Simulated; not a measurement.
**A series of single points on Sc**

System: Sc (P6₃/mmc, 2 atoms in the cell).
Method: DFT PBEsol, scalar-relativistic, plane waves, PAW, no spin polarisation.

The 5 runs differ only in the geometry, by a strain of the cell at fixed fractional positions. Against run 3, the strain is εzz = η. The structure derives from an entry of the Crystallography Open Database.

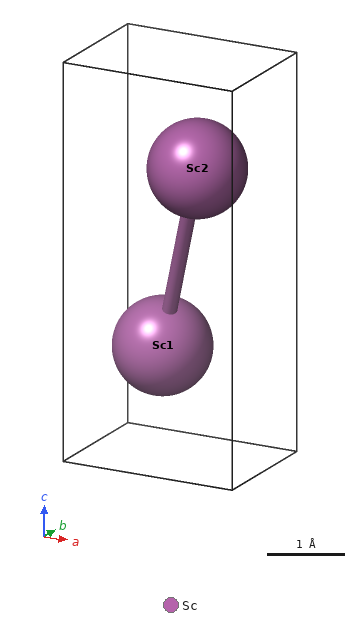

Figure 1. The structure of run 3 (ball-and-stick view of the cell of the calculation, seen slightly off an axis; atoms are numbered from 1 in the order of the input). An atom can appear more than once, as a periodic image.

## Input of run 3
```yaml
crystal:
  lattice:
    - [3.1433580024, 0.0, 0.0]
    - [-1.5716790012, 2.7222278833, 0.0]
    - [0.0, 0.0, 5.268]
  atoms:
    - { symbol: Sc, position: [0.3333333333, 0.6666666667, 0.25] }
    - { symbol: Sc, position: [0.6666666667, 0.3333333333, 0.75] }
basis:
  ecutwfc: 420
kpoints:
  mp_grid: { grid: [18, 18, 10] }
hamiltonian:
  xc: pbesol
scf:
  occupations: { method: gaussian, width: 0.15 }
output:
  forces: true
  stress: true
  eigenvalues: true
```

Command:
```bash
dft run input.yaml --threads 1 --pin off --max-ram 2560MiB --backend cpu --events-out ev --progress --plain --runs-dir out
```

Run 4 differs from it as follows:
```diff
-    - [0.0, 0.0, 5.268]
+    - [0.0, 0.0, 5.3997]
```

## Results, with one run withheld

```csv
run,strain parameter η (%),"free energy per atom, from the lowest run given (meV)",pressure (GPa)
1,−5.0000,13.87,6.79
2,−2.5000,1.77,4.91
3,0.0000,0.00,3.25
4,2.5000,?,?
5,5.0000,21.81,0.42
```

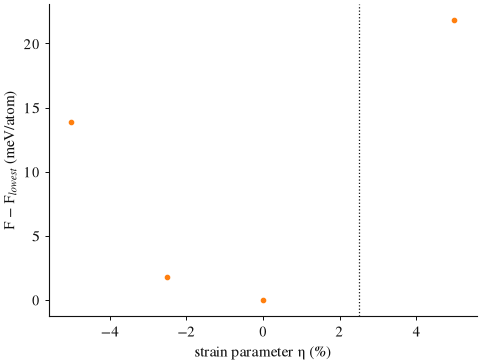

Figure 2. Free energy per atom of the runs given; the dotted line marks run 4.

Estimate the energy of run 4 from the others.

A quadratic polynomial in the coordinate, fitted to the 4 runs given, misses them by at most 0.41 meV per atom. With x = η + 0.6250, it reads F = −0.53395 − 0.090309 x + 0.72385 x² (meV per atom). At run 4 it gives 6.25 meV per atom, and the run itself gives 6.98. The fit has its minimum at η = −0.5626 %. The fit misses that run by 0.73 meV per atom.

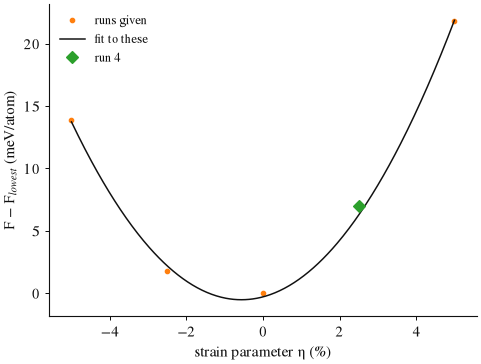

Figure 3. The fit and the withheld run.

## Output, shortened to warnings, some set-up lines, iterations and results (run 4)
```
Basis set: ecut = 420 eV, 895 PW (Γ), exchange–correlation on 48×48×80 points (8 copies of the dense FFT grid, shifted against one another)
Symmetry: 24 space group operations
k-points: 222 of 3240
Initial density: superposition of atomic densities (neutral atoms: chi_scale 0, normalization atom), corrected by the library's trained network
[...]
SCF iter   1: F=—  HF=-4222.683606 eV  |F-HF|=—  |Δ(HF+E_count)|=         —  Δρ=4.83e-3  dr2=1.12e-2  ethr=1.77e-3  ⟨swp⟩=3.2  Hψ=12987  notcnv=0
SCF iter   2: F=—  HF=-4222.680044 eV  |F-HF|=—  |Δ(HF+E_count)|=   3.56e-3  Δρ=2.29e-3  dr2=2.81e-3  ethr=5.07e-5  ⟨swp⟩=1.8  Hψ=6024  notcnv=0
SCF iter   3: F=—  HF=-4222.679292 eV  |F-HF|=—  |Δ(HF+E_count)|=   7.52e-4  Δρ=4.50e-4  dr2=1.17e-4  ethr=1.28e-5  ⟨swp⟩=2.6  Hψ=5248  notcnv=0
SCF iter   4: F=—  HF=-4222.679271 eV  |F-HF|=—  |Δ(HF+E_count)|=   2.06e-5  Δρ=7.15e-5  dr2=2.57e-6  ethr=5.31e-7  ⟨swp⟩=2.0  Hψ=4012  notcnv=0
SCF iter   5: F=—  HF=-4222.679276 eV  |F-HF|=—  |Δ(HF+E_count)|=   4.71e-6  Δρ=1.10e-5  dr2=3.63e-8  ethr=1.17e-8  ⟨swp⟩=2.1  Hψ=3982  notcnv=0
SCF iter   6: F=-4222.679276 eV  HF=-4222.679276 eV  |F-HF|=2.61e-10  |Δ(HF+E_count)|=   1.66e-9  Δρ=1.45e-6  dr2=5.04e-10  ethr=1.65e-10  ⟨swp⟩=1.1  Hψ=10320  notcnv=0
SCF 1 converged in 6 iterations: F = -4222.679276 eV  dr2 = 5.04e-10
SCF converged after 6 iterations
Free energy (F): -4222.679276 eV
Harris-Foulkes:  -4222.679276 eV  (|F-HF|=2.61e-10)
Internal energy: -4222.627641 eV  (E = F + TS)
E sigma→0 (E₀):  -4222.653458 eV
Entropy (-TS):   -0.051635 eV (-25.818 meV/atom)
Fermi energy:    9.926559 eV
--- Per-component energies (eV) ---
  E_band       = -318.262604
  E_kinetic    = 522.215268
  E_local      = -1633.964484  (includes V_loc(G=0)·N_el)
  E_nonlocal   = 169.360393
  E_hartree    = 556.699401
  E_xc         = -206.588071
  E_vxc        = -256.983070  (∫ρ·V_xc dr)
  E_paw        = -1864.362348  (= ΣΔE_a)
  E_vpaw       = -232.289632  (= ΣTr[D̂ρ^β])
  E_aug_tail   = 0.000019  (compensation charges beyond the density's cutoff)
  E_ewald      = -1766.245868
  E_core_change = 0.258050  (= ΣΔE_core)
  E_smearing   = -0.051635  (= −TS)
  E_closure    = 0.000000  (closes the sum)
  Σ components = -4222.679276   (vs F -4222.679276, Δ=0.00e0)
--- Forces (eV/Å), atoms counted from 1 ---
  atom   1  Sc     0.00000000    -0.00000000     0.00000000
  atom   2  Sc     0.00000000     0.00000000     0.00000000
  max |Σ_I F_I| component: 2.78e-17 eV/Å
--- Stress (GPa, compression-positive) ---
        4.214462      -0.000000       0.000000
       -0.000000       4.214462       0.000000
        0.000000       0.000000      -3.110612
  P = ⅓ Tr σ = 1.7728 GPa (17.728 kbar)
```

Cost: 5 timed runs behind this (PBEsol single point; inputs of 2 atoms) took 5.2 to 5.8 s of wall time each (median 5.4 s), on one thread of Arm Neoverse V2. The hosts were shared, so the times are rough. The program was a development build.
